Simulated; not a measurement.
**C₃H₆SSi: single points with varied inputs**

How do the results and run time of C₃H₆SSi respond when the settings are drawn wide?

Computed with an electronic-structure code, Gaussian basis. Level: the settings change from run to run.

## Step 1: The molecule

An earlier PBE0-D4 in a triple-zeta def2 set relaxation fixed the geometry.

SMILES `CC1[SiH2]C1=S`, 11 atoms, charge 0, spin multiplicity 1.

Atoms are counted from 1 here; the program's logs count them from 0.

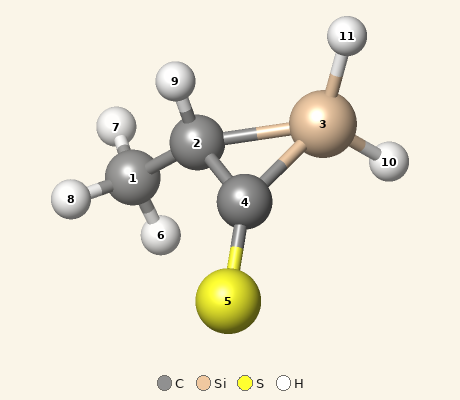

The structure; carbon grey, silicon light orange, sulfur yellow, hydrogen white; atoms are numbered from 1 in the order of the file.

## Step 2: wPBEh/x2c-TZVPPall

This run has unrestricted orbitals.

The input, in.yaml:

```yaml
crystal:
  periodic: [false, false, false]
  atoms:
    - {symbol: C, position_ang: [-1.246223, 0.222669, 0.860700]}
    - {symbol: C, position_ang: [-0.129736, -0.426741, 0.094290]}
    - {symbol: Si, position_ang: [1.695537, -0.052006, -0.310490]}
    - {symbol: C, position_ang: [0.151552, -0.094409, -1.311219]}
    - {symbol: S, position_ang: [-0.689740, 0.580526, -2.500585]}
    - {symbol: H, position_ang: [-1.236854, 1.303194, 0.704405]}
    - {symbol: H, position_ang: [-1.158922, 0.023511, 1.930213]}
    - {symbol: H, position_ang: [-2.216309, -0.147176, 0.517894]}
    - {symbol: H, position_ang: [-0.034679, -1.508902, 0.261667]}
    - {symbol: H, position_ang: [2.342920, 1.260529, -0.094780]}
    - {symbol: H, position_ang: [2.587854, -1.218095, -0.131595]}
basis:
  gaussian: {orbitals: x2c-TZVPPall}
magnetization: {spin_polarized: true, initial_magnetization: 0}
hamiltonian: {xc: {name: wPBEh}}
output: {forces: true}
```

Run with:

```
$ dft run in.yaml --threads 4 --pin off --events-out ev --progress --plain --max-ram 10444MiB
```

What it wrote (excerpt; [...] marks lines left out):

```text
Functional definition: wPBEh
  name "wPBEh"
  cite "Heyd, Scuseria & Ernzerhof, J. Chem. Phys. 118, 8207 (2003) doi:10.1063/1.1564060"
  cite "Krukau, Vydrov, Izmaylov & Scuseria, J. Chem. Phys. 125, 224106 (2006) doi:10.1063/1.2404663"
  cite "Heyd & Scuseria, J. Chem. Phys. 120, 7274 (2004) doi:10.1063/1.1668634"
  cite "Ernzerhof & Perdew, J. Chem. Phys. 109, 3313 (1998) doi:10.1063/1.476928"
  cite "Perdew, Burke & Ernzerhof, Phys. Rev. Lett. 77, 3865 (1996) doi:10.1103/PhysRevLett.77.3865"
  parent pbe
[...]
1503 factors; their error is unknown
117 factors; integrals over basis functions are off by at most 4.6e-7 eV
[...]
mean field -21959.10601822 eV, -806.9822617530 hartree, gradient 1.2e-5 eV, S^2 0.000000; 1 other end points of the search recorded, 0 dependent functions left out
[...]
reference -21959.10606277 eV, -806.9822633902 hartree; 27, 27 occupied and 234, 234 virtual orbitals, 1503 factors
Total energy: -21959.10606277 eV, -806.9822633902 hartree
Relativity: scalar
Atom 0 at    -1.246223     0.222669     0.860700 Å, force    -0.023568     0.007584     0.026063 eV/Å
Atom 1 at    -0.129736    -0.426741     0.094290 Å, force    -0.003665    -0.040970    -0.006847 eV/Å
Atom 2 at     1.695537    -0.052006    -0.310490 Å, force     0.047455     0.001012    -0.004100 eV/Å
Atom 3 at     0.151552    -0.094409    -1.311219 Å, force     0.005928    -0.007162     0.021546 eV/Å
Atom 4 at    -0.689740     0.580526    -2.500585 Å, force    -0.014914     0.012292    -0.032453 eV/Å
Atom 5 at    -1.236854     1.303194     0.704405 Å, force    -0.005265    -0.031225     0.008454 eV/Å
Atom 6 at    -1.158922     0.023511     1.930213 Å, force    -0.010336     0.008553    -0.030786 eV/Å
Atom 7 at    -2.216309    -0.147176     0.517894 Å, force     0.025855     0.013155     0.015213 eV/Å
Atom 8 at    -0.034679    -1.508902     0.261667 Å, force    -0.005319     0.038261     0.000682 eV/Å
Atom 9 at     2.342920     1.260529    -0.094780 Å, force    -0.005613    -0.021110    -0.000247 eV/Å
Atom 10 at     2.587854    -1.218095    -0.131595 Å, force    -0.010558     0.019610     0.002476 eV/Å
Dipole moment:     0.243634    -0.168766     0.540653 e Å
```

It took 9.5 s on 4 threads, shared host; peak memory 1 GiB.

Largest force 0.048 eV/Å, dipole 2.96 D, ⟨S²⟩ 0.000.

## Step 3: B2PLYP/cc-pVDZ

This run has unrestricted orbitals, atoms shaken by 0.15 Å.

The input, in.yaml:

```yaml
crystal:
  periodic: [false, false, false]
  atoms:
    - {symbol: C, position_ang: [-1.459250, 0.372896, 1.017081]}
    - {symbol: C, position_ang: [-0.016334, -0.425509, 0.090152]}
    - {symbol: Si, position_ang: [1.646775, -0.235336, -0.327794]}
    - {symbol: C, position_ang: [0.431825, -0.301675, -1.199293]}
    - {symbol: S, position_ang: [-0.851907, 0.470803, -2.874574]}
    - {symbol: H, position_ang: [-1.192370, 1.253389, 0.522840]}
    - {symbol: H, position_ang: [-1.237159, 0.051858, 1.786471]}
    - {symbol: H, position_ang: [-2.062726, -0.302708, 0.488284]}
    - {symbol: H, position_ang: [0.152983, -1.488330, 0.092888]}
    - {symbol: H, position_ang: [2.362980, 1.326663, -0.266283]}
    - {symbol: H, position_ang: [2.767890, -1.200009, -0.137055]}
basis:
  gaussian: {orbitals: cc-pVDZ}
magnetization: {spin_polarized: true, initial_magnetization: 0}
hamiltonian: {xc: {name: B2PLYP}}
```

Launched as before.

What it wrote (excerpt; [...] marks lines left out):

```text
Functional definition: B2PLYP
  name "B2PLYP"
  cite "Grimme, J. Chem. Phys. 124, 034108 (2006) doi:10.1063/1.2148954"
  cite "Becke, Phys. Rev. A 38, 3098 (1988) doi:10.1103/PhysRevA.38.3098"
  cite "Lee, Yang & Parr, Phys. Rev. B 37, 785 (1988) doi:10.1103/PhysRevB.37.785"
[...]
1030 factors; integrals over basis functions are off by at most 1.2e-3 eV
[...]
mean field -21893.42229554 eV, -804.5684294666 hartree, gradient 1.6e-6 eV, S^2 0.893629; 5 other end points of the search recorded, 0 dependent functions left out
13 core orbitals not correlated: weight in the atoms' cores, before any rotation towards them, 1.000 or more for the frozen orbitals, at most 0.000 for the correlated occupied ones
reference -21893.42247271 eV, -804.5684359772 hartree; 14, 14 occupied and 81, 81 virtual orbitals, 1030 factors
second order -21.08352003 eV of doubles, -0.00000000 eV of singles
Total energy: -21899.11502311 eV, -804.7776333461 hartree
```

Wall time 13 s (4 threads, shared host).

⟨S²⟩ 0.894. The spin excess of 0.89 shows a contaminated determinant.

## Step 4: BHLYP/def2-SVPD

Set apart from the defaults: multiplicity 3, D3(BJ) dispersion, high accuracy.

The input, in.yaml:

```yaml
crystal:
  periodic: [false, false, false]
  atoms:
    - {symbol: C, position_ang: [-1.246223, 0.222669, 0.860700]}
    - {symbol: C, position_ang: [-0.129736, -0.426741, 0.094290]}
    - {symbol: Si, position_ang: [1.695537, -0.052006, -0.310490]}
    - {symbol: C, position_ang: [0.151552, -0.094409, -1.311219]}
    - {symbol: S, position_ang: [-0.689740, 0.580526, -2.500585]}
    - {symbol: H, position_ang: [-1.236854, 1.303194, 0.704405]}
    - {symbol: H, position_ang: [-1.158922, 0.023511, 1.930213]}
    - {symbol: H, position_ang: [-2.216309, -0.147176, 0.517894]}
    - {symbol: H, position_ang: [-0.034679, -1.508902, 0.261667]}
    - {symbol: H, position_ang: [2.342920, 1.260529, -0.094780]}
    - {symbol: H, position_ang: [2.587854, -1.218095, -0.131595]}
basis:
  gaussian: {orbitals: def2-SVPD}
magnetization: {spin_polarized: true, initial_magnetization: 2}
hamiltonian: {xc: {name: BHLYP}, dispersion: d3bj}
accuracy: high
output: {forces: true}
```

The command is unchanged.

What it wrote (excerpt; [...] marks lines left out):

```text
Functional definition: BHLYP
  name "BHLYP"
  cite "Becke, J. Chem. Phys. 98, 1372 (1993) doi:10.1063/1.464304"
  cite "Becke, Phys. Rev. A 38, 3098 (1988) doi:10.1103/PhysRevA.38.3098"
  cite "Lee, Yang & Parr, Phys. Rev. B 37, 785 (1988) doi:10.1103/PhysRevB.37.785"
[...]
3131 factors; integrals over basis functions are off by at most 3.9e-9 eV
[...]
mean field -21908.14206011 eV, -805.1093708369 hartree, gradient 7.5e-8 eV, S^2 2.013405; 2 other end points of the search recorded, 0 dependent functions left out
[...]
reference -21908.14209198 eV, -805.1093720084 hartree; 28, 26 occupied and 131, 133 virtual orbitals, 3131 factors
Total energy: -21908.55572646 eV, -805.1245727951 hartree
Atom 0 at    -1.246223     0.222669     0.860700 Å, force     0.127110     0.319351     0.052705 eV/Å
Atom 1 at    -0.129736    -0.426741     0.094290 Å, force     0.977808    -0.518413     0.604766 eV/Å
Atom 2 at     1.695537    -0.052006    -0.310490 Å, force    -0.729015     0.531612     0.530749 eV/Å
Atom 3 at     0.151552    -0.094409    -1.311219 Å, force     0.984978    -1.012239     0.492143 eV/Å
Atom 4 at    -0.689740     0.580526    -2.500585 Å, force    -0.750285     0.807926    -1.411786 eV/Å
Atom 5 at    -1.236854     1.303194     0.704405 Å, force    -0.013951    -0.005981     0.072192 eV/Å
Atom 6 at    -1.158922     0.023511     1.930213 Å, force    -0.012091    -0.000327    -0.029270 eV/Å
Atom 7 at    -2.216309    -0.147176     0.517894 Å, force     0.023937    -0.040230    -0.006660 eV/Å
Atom 8 at    -0.034679    -1.508902     0.261667 Å, force    -0.529430    -0.031407     0.042219 eV/Å
Atom 9 at     2.342920     1.260529    -0.094780 Å, force    -0.051861    -0.151751     0.008717 eV/Å
Atom 10 at     2.587854    -1.218095    -0.131595 Å, force    -0.027199     0.101459    -0.355774 eV/Å
Dipole moment:     0.212047    -0.071298     0.354118 e Å
```

Run time: 15 s. Hardware: 4 threads, shared host; peak memory 1 GiB.

Largest force 1.791 eV/Å, dipole 2.01 D, ⟨S²⟩ 2.013.

## Step 5: r2SCAN0/def2-TZVPP

This run has D4 dispersion.

in.yaml: that of step 4 with these lines changed.

```diff
@@ -15,6 +15,3 @@
 basis:
-  gaussian: {orbitals: def2-SVPD}
-magnetization: {spin_polarized: true, initial_magnetization: 2}
-hamiltonian: {xc: {name: BHLYP}, dispersion: d3bj}
-accuracy: high
-output: {forces: true}
+  gaussian: {orbitals: def2-TZVPP}
+hamiltonian: {xc: {name: r2SCAN0}, dispersion: d4}
```

Same command.

What it wrote (excerpt; [...] marks lines left out):

```text
Functional definition: r2SCAN0
  name "r2SCAN0"
  cite "Bursch, Neugebauer, Ehlert & Grimme, J. Chem. Phys. 156, 134105 (2022) doi:10.1063/5.0086040"
  cite "Furness, Kaplan, Ning, Perdew & Sun, J. Phys. Chem. Lett. 11, 8208 (2020) doi:10.1021/acs.jpclett.0c02405"
  cite "Furness, Kaplan, Ning, Perdew & Sun, J. Phys. Chem. Lett. 11, 9248 (2020) doi:10.1021/acs.jpclett.0c03077"
  parent r2scan
[...]
1500 factors; their error is unknown
[...]
mean field -21917.48483870 eV, -805.4527116175 hartree, gradient 2.9e-5 eV, S^2 0.000000; 0 other end points of the search recorded, 0 dependent functions left out
reference -21917.48484904 eV, -805.4527119975 hartree; 27, 27 occupied and 234, 234 virtual orbitals, 1500 factors
Total energy: -21917.56643195 eV, -805.4557101140 hartree
```

Wall time 5.5 s (4 threads, shared host); peak memory 0.59 GiB.

## Step 6: SVWN5/6-31++G**

Options: charge -1, multiplicity 2, finite nuclei, a point charge of 1.00 e beside it, high accuracy.

in.yaml: that of step 5 with these lines changed.

```diff
@@ -15,3 +15,7 @@
 basis:
-  gaussian: {orbitals: def2-TZVPP}
-hamiltonian: {xc: {name: r2SCAN0}, dispersion: d4}
+  gaussian: {orbitals: "6-31++G**", nuclear_model: gaussian, point_charges: [{charge: 1.00, position_ang: [5.265, 0.041, 0.872]}]}
+total_charge: -1
+magnetization: {spin_polarized: true, initial_magnetization: 1}
+hamiltonian: {xc: {name: SVWN5}}
+accuracy: high
+output: {forces: true}
```

Launched as before.

What it wrote (excerpt; [...] marks lines left out):

```text
Functional definition: SVWN5
  name "SVWN5"
  cite "Dirac, Proc. Camb. Phil. Soc. 26, 376 (1930) doi:10.1017/S0305004100016108"
  cite "Slater, Phys. Rev. 81, 385 (1951) doi:10.1103/PhysRev.81.385"
  cite "Vosko, Wilk & Nusair, Can. J. Phys. 58, 1200 (1980) doi:10.1139/p80-159"
[...]
2954 factors; integrals over basis functions are off by at most 4.0e-9 eV
[...]
mean field -21826.46960733 eV, -802.1079635569 hartree, gradient 4.7e-8 eV, S^2 0.750103; 4 other end points of the search recorded, 0 dependent functions left out
[...]
reference -21826.46961145 eV, -802.1079637083 hartree; 28, 27 occupied and 111, 112 virtual orbitals, 2954 factors
Total energy: -21826.46961145 eV, -802.1079637083 hartree
Atom 0 at    -1.246223     0.222669     0.860700 Å, force     0.462392    -0.227403    -0.249154 eV/Å
Atom 1 at    -0.129736    -0.426741     0.094290 Å, force    -0.359665     0.421709    -0.187985 eV/Å
Atom 2 at     1.695537    -0.052006    -0.310490 Å, force     1.324520     0.102420     0.615692 eV/Å
Atom 3 at     0.151552    -0.094409    -1.311219 Å, force    -0.152671    -0.335230     0.349739 eV/Å
Atom 4 at    -0.689740     0.580526    -2.500585 Å, force    -0.164531     0.193705    -0.273371 eV/Å
Atom 5 at    -1.236854     1.303194     0.704405 Å, force     0.045944     0.427926    -0.083613 eV/Å
Atom 6 at    -1.158922     0.023511     1.930213 Å, force     0.033862    -0.070333     0.401454 eV/Å
Atom 7 at    -2.216309    -0.147176     0.517894 Å, force    -0.383953    -0.128265    -0.159723 eV/Å
Atom 8 at    -0.034679    -1.508902     0.261667 Å, force     0.128899    -0.404252    -0.041099 eV/Å
Atom 9 at     2.342920     1.260529    -0.094780 Å, force     0.162405     0.290184     0.042948 eV/Å
Atom 10 at     2.587854    -1.218095    -0.131595 Å, force     0.243225    -0.208534     0.093163 eV/Å
Dipole moment:    -4.134821    -0.044286    -0.769576 e Å
```

Wall time 7.5 s (4 threads, shared host); peak memory 0.62 GiB.

Largest force 1.464 eV/Å, ⟨S²⟩ 0.750.

[end of part 1 of 2]
